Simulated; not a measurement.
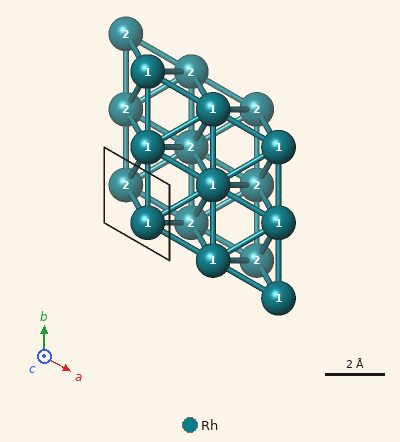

Fig. 1: The structure (ball-and-stick view of the cell of the calculation, repeated 3 × 3 × 1, along the c axis; atoms are numbered from 1 in the order of the input). Near neighbours in the crystal (not all of them lie inside the picture): Rh has 12 Rh at 2.56 to 2.65 Å.

# Run report: Rh, single-point calculation

Rh (2 atoms in the cell), computed with DFT PBEsol, scalar-relativistic, plane waves, PAW, PAW set soft_1, no spin polarisation.

The structure derives from a Materials Project entry. Figures and captions count atoms from 1; the log counts them from 0 in places.

**Output**
```
Warning: [file] the record states the generating functional pbe (its physics header spells it `PBE`), which answers neither for hamiltonian.xc's functional nor for the pbesol family's — results may be inconsistent (PPs are generated against a specific XC)
Engine: dft, aarch64-unknown-linux-gnu
Pseudopotentials: kind: paw
Pseudopotential: Rh, paw, valence charge 17, recommended cutoff 420 eV (normal), [file]
Functional definition: PBEsol
  exchange = pbesol_x
  correlation = pbesol_c
Crystal: 2 atoms, lattice volume = 25.047 Å³
Basis set: ecut = 420 eV, 513 PW (Γ), exchange–correlation on 36×36×60 points (8 copies of the dense FFT grid, shifted against one another)
Bands: 21, of which v1, the nominal top of the filled ones, is band 17 counted from 1 (16 counted from 0)
Symmetry: 24 space group operations
Space group: P63/mmc (ITA 194), of the structure as read, at distance tolerance 2.9e-5 Å
k-points: 222 of 3240
Non-local potential: Rh, projectors of the file, l = 0: 3, l = 1: 2, l = 2: 2, l = 3: 1
PAW form: soft (Blöchl's): semilocal exchange-correlation on the pseudo side does not see the compensation charge
PAW frozen core: Rh, regenerated for the run's functional, and the local potential with it (the file was generated under x = pbe(κ = 0.804, μ = 0.2195149727645171), c = pbe(β = 0.06672455060314922))
PAW one-centre angular grid: Rh, 590 points (default); XC on 64 Gauss nodes
Initial density: superposition of atomic densities (chi_scale 0.1, normalization cell)
Initial wavefunctions: pseudopotential atomic-orbital guess
Functional: x = pbesol(κ = 0.804, μ = 0.12345679012345678), c = pbesol(β = 0.046)
SCF iter   1: F=—  HF=-12678.322402 eV  |F-HF|=—  |Δ(HF+E_count)|=         —  Δρ=1.20e-1  dr2=3.22e0  ethr=3.10e-3  ⟨swp⟩=4.5  Hψ=17674  notcnv=0
preconditioner: auto → Kerker (q_TF=auto, 2.871 Å⁻¹)  [metal: Δε(μ)=0.003 eV  Ē_g=8.467 eV  σ=0.150 eV  W_gap=0.01  n_scr=10 (ndim 8)  ℏωp=31.5 eV  f_vac=0.000  D(μ)=2.57/eV (n_scr^D=36)]
SCF iter   2: F=—  HF=-12677.474934 eV  |F-HF|=—  |Δ(HF+E_count)|=   8.47e-1  Δρ=5.65e-2  dr2=6.88e-1  ethr=3.10e-3  ⟨swp⟩=2.4  Hψ=9372  notcnv=0  defer=18
SCF iter   3: F=—  HF=-12677.271295 eV  |F-HF|=—  |Δ(HF+E_count)|=   2.04e-1  Δρ=1.03e-2  dr2=1.17e-2  ethr=2.02e-3  ⟨swp⟩=2.0  Hψ=7407  notcnv=0  defer=18
SCF iter   4: F=—  HF=-12677.271190 eV  |F-HF|=—  |Δ(HF+E_count)|=   1.04e-4  Δρ=1.01e-3  dr2=1.48e-4  ethr=3.45e-5  ⟨swp⟩=1.3  Hψ=6802  notcnv=0  defer=18
SCF iter   5: F=—  HF=-12677.271206 eV  |F-HF|=—  |Δ(HF+E_count)|=   1.62e-5  Δρ=2.29e-4  dr2=7.50e-6  ethr=4.36e-7  ⟨swp⟩=2.6  Hψ=7608  notcnv=0  defer=18
SCF iter   6: F=—  HF=-12677.271220 eV  |F-HF|=—  |Δ(HF+E_count)|=   1.38e-5  Δρ=4.11e-5  dr2=2.92e-7  ethr=2.21e-8  ⟨swp⟩=1.0  Hψ=4670  notcnv=0  defer=18
SCF iter   7: F=-12677.271220 eV  HF=-12677.271220 eV  |F-HF|=8.36e-9  |Δ(HF+E_count)|=   2.48e-8  Δρ=1.05e-5  dr2=1.96e-8  ethr=2.94e-10  ⟨swp⟩=7.7  Hψ=26048  notcnv=0
SCF 1 converged in 7 iterations: F = -12677.271220 eV  dr2 = 1.96e-8
  greatest PAW one-centre occupation: 0.999 electrons in one spin orbital (limit 2), on the Rh atom at site 1 (counted from 0), in its partial waves of l = 0
```

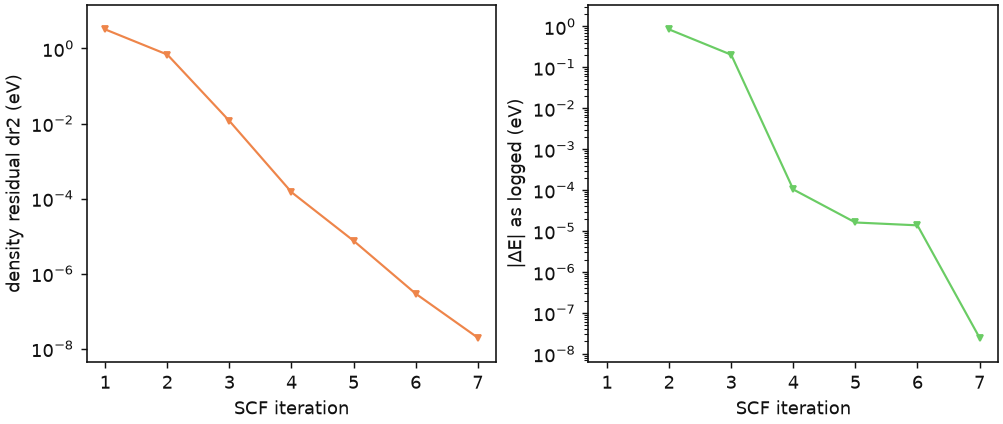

Fig. 2: Convergence of the self-consistent field: density residual dr2 and size of the energy change against the SCF iteration. The residual falls at every step.

```
SCF converged after 7 iterations
Free energy (F): -12677.271220 eV
Harris-Foulkes:  -12677.271220 eV  (|F-HF|=8.36e-9)
Internal energy: -12677.239438 eV  (E = F + TS)
E sigma→0 (E₀):  -12677.255329 eV
Entropy (-TS):   -0.031782 eV (-15.891 meV/atom)
Fermi energy:    25.132307 eV
--- Per-component energies (eV) ---
  E_band       = -90.809970
  E_kinetic    = 1083.553847
  E_local      = -2720.574056  (includes V_loc(G=0)·N_el)
  E_nonlocal   = 600.888578
  E_hartree    = 1018.325845
  E_xc         = -404.551132
  E_vxc        = -509.708746  (∫ρ·V_xc dr)
  E_paw        = -7081.657219  (= ΣΔE_a)
  E_vpaw       = -581.616948  (= ΣTr[D̂ρ^β])
  E_aug_tail   = 0.000268  (compensation charges beyond the density's cutoff)
  E_ewald      = -5173.777970
  E_core_change = 0.552401  (= ΣΔE_core)
  E_smearing   = -0.031782  (= −TS)
  E_closure    = -0.000000  (closes the sum)
  Σ components = -12677.271220   (vs F -12677.271220, Δ=0.00e0)
--- Forces (eV/Å), atoms counted from 1 ---
  atom   1  Rh     0.00000000    -0.00000000     0.00000000
  atom   2  Rh    -0.00000000     0.00000000     0.00000000
  max |Σ_I F_I| component: 9.25e-18 eV/Å
--- Stress (GPa, compression-positive) ---
       37.765507       0.000000      -0.000000
        0.000000      37.765507      -0.000000
       -0.000000      -0.000000      13.148480
  P = ⅓ Tr σ = 29.5598 GPa (295.598 kbar)
--- Band table (eV; the first three rows and the last of 222) ---
  k-point 0: bands = ["-54.0287", "-53.8918", "-22.2890", "-21.4541", "-21.4541", "-21.3932", "-21.3513", "-21.3513", "16.3365", "18.0837", "21.0347", "21.6432", "21.6432", "22.1340", "22.1340", "23.4359", "23.4359", "25.0917", "25.3890", "25.3890", "33.8446"]
  k-point 1: bands = ["-54.0254", "-53.8951", "-22.2678", "-21.4516", "-21.4516", "-21.4159", "-21.3539", "-21.3539", "16.4385", "18.1076", "21.0030", "21.6222", "21.6222", "22.0984", "22.0984", "23.5211", "23.5211", "24.7321", "25.3734", "25.3734", "34.3141"]
  k-point 2: bands = ["-54.0157", "-53.9050", "-22.2062", "-21.4816", "-21.4443", "-21.4443", "-21.3612", "-21.3612", "16.7321", "18.1697", "20.9233", "21.5802", "21.5802", "22.0025", "22.0025", "23.7492", "23.7492", "23.8553", "25.3170", "25.3170", "35.5149"]
  k-point 221: bands = ["-53.8039", "-53.8039", "-22.1630", "-22.1630", "-22.0386", "-22.0386", "-21.5707", "-21.5707", "19.6618", "19.6618", "20.2279", "20.2279", "21.5150", "21.5150", "22.8698", "22.8698", "25.4806", "25.4806", "33.5909", "33.5909", "35.7935"]
```

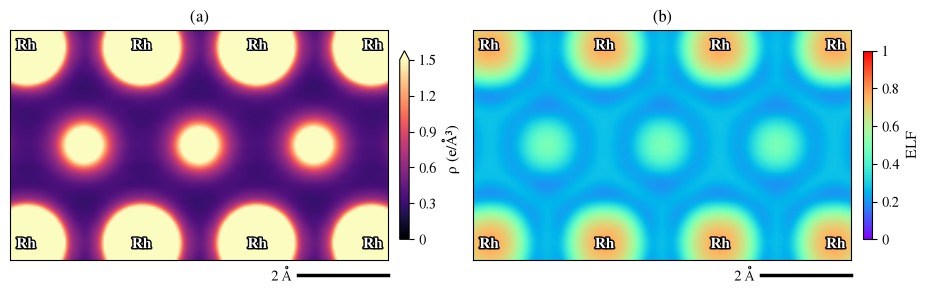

Fig. 3: (a) valence charge density (pseudo); (b) electron localisation function on the (100) plane of the conventional cell. Atoms in the plane: Rh. Rh–Rh (2.56 Å): ρ is about 0.46 e/Å³ halfway; the ELF is about 0.25 at the midpoint; no shared electron pair. Away from the nuclei the density in this plane falls to 0.29 e/Å³ at its lowest. The strong features right at Rh lie inside the PAW spheres (semicore, d or f shells) and say nothing about bonding. The fields are those of the smooth PAW valence density.

This output came from the following input.

**The input**
```yaml
crystal:
  lattice:
    - [2.5634, 0.0, 0.0]
    - [-1.2817, 2.2199695201, 0.0]
    - [0.0, 0.0, 4.4015]
  atoms:
    - { symbol: Rh, position: [0.6666666667, 0.3333333333, 0.75] }
    - { symbol: Rh, position: [0.3333333333, 0.6666666667, 0.25] }
basis:
  ecutwfc: 420
kpoints:
  mp_grid: { grid: [18, 18, 10] }
hamiltonian:
  xc: pbesol
  pseudopotentials: { kind: paw, paw: { folder: soft_1 } }
scf:
  occupations: { method: gaussian, width: 0.15 }
output:
  forces: true
  stress: true
  eigenvalues: true
  write_density: true
  write_potential: true
  elf: true
  volumetric_format: npy
```

Command:
```bash
dft run input.yaml --threads 1 --pin off --max-ram 2048MiB --backend cpu --events-out ev --progress --plain --runs-dir out
```

**Key numbers**

| quantity | value |
| --- | --- |
| outcome | converged |
| space group (tolerance 0.01 Å) | P6₃/mmc (194) |
| electrons treated | 34 |
| free energy | −12677.2712 eV |
| Fermi energy | 25.132 eV |
| gap on the k-point mesh | none (metallic) |
| pressure | 29.56 GPa |
| largest force (length of the vector) | under 0.001 eV/Å |
| hardware | 1 thread of Arm Neoverse N1, 98 GiB of memory available, shared host |
| wall time | 13 s |
| peak memory | 0.35 GiB |

**Remarks**

Warnings of the run: the PAW datasets were made with another functional.
